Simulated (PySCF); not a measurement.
# HF/def2-SVP run of C4H4O (furan)

We compute the response to a field of C4H4O (furan). 

The calculation is run with PySCF 2.14.0.

5 further runs of the same task are left out: 5 set aside as unsound or not needed.

**What was measured.**

NIST CCCBDB quotes, for the gas: dipole moment 0.66 D; mean polarisability 48.79 bohr³.

How close the calculation comes is told below.

## 1. The system as given

The species is C4H4O (9 atoms), meant as a singlet with charge 0. SMILES: `c1ccoc1`. The shape is that of a PBE0-D4/def2-TZVP optimisation.

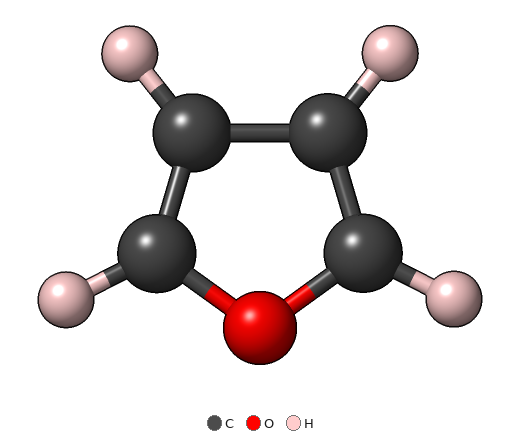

Viewed from a chosen angle; carbon dark grey, oxygen red, hydrogen pink.

## 2. The response to a field at HF/def2-SVP

mol.xyz reads:

```xyz
9

C      0.281100     0.977400    -0.084000
C      0.817600    -0.248800    -0.579600
C     -0.000500    -1.224800    -0.122600
O     -1.001000    -0.697400     0.616400
C     -0.817300     0.641100     0.630900
H      0.663600     1.973100    -0.240900
H      1.694300    -0.382300    -1.192800
H     -0.006600    -2.296600    -0.230700
H     -1.542600     1.212000     1.186300
```

job.py reads:

```python
import numpy
from pyscf import gto
from pyscf.prop.polarizability import rhf

mol = gto.M(
    atom='mol.xyz',
    spin=0,
    max_memory=1860,
    charge=0,
    basis='def2-svp',
    verbose=4,
)

mf = mol.RHF()
mf.conv_tol = 1e-08
mf.kernel()

e_final = mf.e_tot
print('E(%s) = %.9f' % ('HF', e_final))
pol = rhf.Polarizability(mf)
alpha = pol.polarizability()
print('isotropic polarizability %.4f bohr^3' % (numpy.trace(alpha) / 3))
alpha_w = pol.polarizability_with_freq(freq=0.0774)
beta = pol.hyper_polarizability()
```

Command:

```
OMP_NUM_THREADS=1 python job.py
```

Log:

```text
PySCF version 2.14.0

[INPUT] num. atoms = 9
[INPUT] num. electrons = 36
[INPUT] charge = 0
[INPUT] spin (= nelec alpha-beta = 2S) = 0
[INPUT] symmetry False subgroup None
[INPUT] Mole.unit = angstrom
[INPUT] Symbol           X                Y                Z      unit          X                Y                Z       unit  Magmom
[INPUT]  1 C      0.281100000000   0.977400000000  -0.084000000000 AA    0.531202013615   1.847018314150  -0.158736994463 Bohr   0.0
[INPUT]  2 C      0.817600000000  -0.248800000000  -0.579600000000 AA    1.545040079444  -0.470163859792  -1.095285261798 Bohr   0.0
[INPUT]  3 C     -0.000500000000  -1.224800000000  -0.122600000000 AA   -0.000944863062  -2.314536557367  -0.231680422872 Bohr   0.0
[INPUT]  4 O     -1.001000000000  -0.697400000000   0.616400000000 AA   -1.891615850690  -1.317894999272   1.164827183182 Bohr   0.0
[INPUT]  5 C     -0.817300000000   0.641100000000   0.630900000000 AA   -1.544473161607   1.211503418459   1.192228211988 Bohr   0.0
[INPUT]  6 H      0.663600000000   1.973100000000  -0.240900000000 AA    1.254022256261   3.728618616379  -0.455235023408 Bohr   0.0
[INPUT]  7 H      1.694300000000  -0.382300000000  -1.192800000000 AA    3.201762972851  -0.722442297421  -2.254065321381 Bohr   0.0
[INPUT]  8 H     -0.006600000000  -2.296600000000  -0.230700000000 AA   -0.012472192422  -4.339945017676  -0.435959816937 Bohr   0.0
[INPUT]  9 H     -1.542600000000   1.212000000000   1.186300000000 AA   -2.915091519754   2.290348062973   2.241782101572 Bohr   0.0

nuclear repulsion = 161.791643970132
number of shells = 42
number of NR pGTOs = 148
number of NR cGTOs = 90
basis = def2-svp
ecp = {}

******** <class 'pyscf.scf.hf.RHF'> ********
method = RHF
initial guess = minao
damping factor = 0
level_shift factor = 0
DIIS = <class 'pyscf.scf.diis.CDIIS'>
diis_start_cycle = 1
diis_space = 8
diis_damp = 0
SCF conv_tol = 1e-08
SCF conv_tol_grad = None
SCF max_cycles = 50
direct_scf = True
direct_scf_tol = 1e-13
Set gradient conv threshold to 0.0001
Initial guess from minao.
init E= -229.922048380662
  HOMO = -0.191895958310671  LUMO = 0.0676237812002665  gap/eV = 7.06189
cycle= 1 E= -228.386430142754  delta_E= 1.54  |g|= 0.473  |ddm|= 3.17
  HOMO = -0.356565844051878  LUMO = 0.135277727826902  gap/eV = 13.38375
cycle= 2 E= -228.44583891106  delta_E= -0.0594  |g|= 0.188  |ddm|= 0.613
  HOMO = -0.319667303497086  LUMO = 0.15887645209189  gap/eV = 13.02184
cycle= 3 E= -228.45333385059  delta_E= -0.00749  |g|= 0.0699  |ddm|= 0.226
  HOMO = -0.32109782901882  LUMO = 0.161916066163888  gap/eV = 13.14348
cycle= 4 E= -228.454495258524  delta_E= -0.00116  |g|= 0.0137  |ddm|= 0.0941
  HOMO = -0.323344088045323  LUMO = 0.159474376574075  gap/eV = 13.13816
cycle= 5 E= -228.454549773903  delta_E= -5.45e-05  |g|= 0.00474  |ddm|= 0.0193
  HOMO = -0.323107068456522  LUMO = 0.159717459609827  gap/eV = 13.13832
cycle= 6 E= -228.454557284122  delta_E= -7.51e-06  |g|= 0.00126  |ddm|= 0.00657
  HOMO = -0.322932152094573  LUMO = 0.159864940647953  gap/eV = 13.13758
cycle= 7 E= -228.454558523951  delta_E= -1.24e-06  |g|= 0.000632  |ddm|= 0.00245
  HOMO = -0.322987705209041  LUMO = 0.159824150537296  gap/eV = 13.13798
cycle= 8 E= -228.454558819801  delta_E= -2.96e-07  |g|= 0.000195  |ddm|= 0.00143
  HOMO = -0.322985189523943  LUMO = 0.159831457160992  gap/eV = 13.13811
cycle= 9 E= -228.454558857029  delta_E= -3.72e-08  |g|= 3.46e-05  |ddm|= 0.000619
  HOMO = -0.322987916402393  LUMO = 0.15983018143666  gap/eV = 13.13815
cycle= 10 E= -228.454558858016  delta_E= -9.87e-10  |g|= 7.83e-06  |ddm|= 9.33e-05
  HOMO = -0.322988223923431  LUMO = 0.159829914626597  gap/eV = 13.13815
Extra cycle  E= -228.454558858052  delta_E= -3.63e-11  |g|= 3.4e-06  |ddm|= 1.63e-05
converged SCF energy = -228.454558858052
E(HF) = -228.454558858
Isotropic polarizability 37.7019554008
Polarizability anisotropy 13.9171274805
isotropic polarizability 37.7020 bohr^3
```

Wall time 21 s (1 thread of Arm Neoverse V2, shared host); peak memory 0.18 GiB.

## 3. Results

Level: HF/def2-SVP.

```
                            quantity          value
                        total energy  -228.45456 Eh
                       dipole moment         0.77 D
                         HOMO energy       -8.79 eV
                         LUMO energy        4.35 eV
                       HOMO–LUMO gap       13.14 eV
          mean static polarisability     37.7 bohr³
mean polarisability at ω = 0.0774 Eh     38.7 bohr³
```

**Reading.** Mulliken charges run from -0.41 on O4 to +0.21 on C3; they depend strongly on the basis. Experiment gives 0.66 D for the dipole moment (NIST CCCBDB), so the computed value is 0.11 D (16 %) too high. The measured mean polarisability is 48.8 bohr³ (NIST CCCBDB); the computed value is 11.1 bohr³ (23 %) too low.
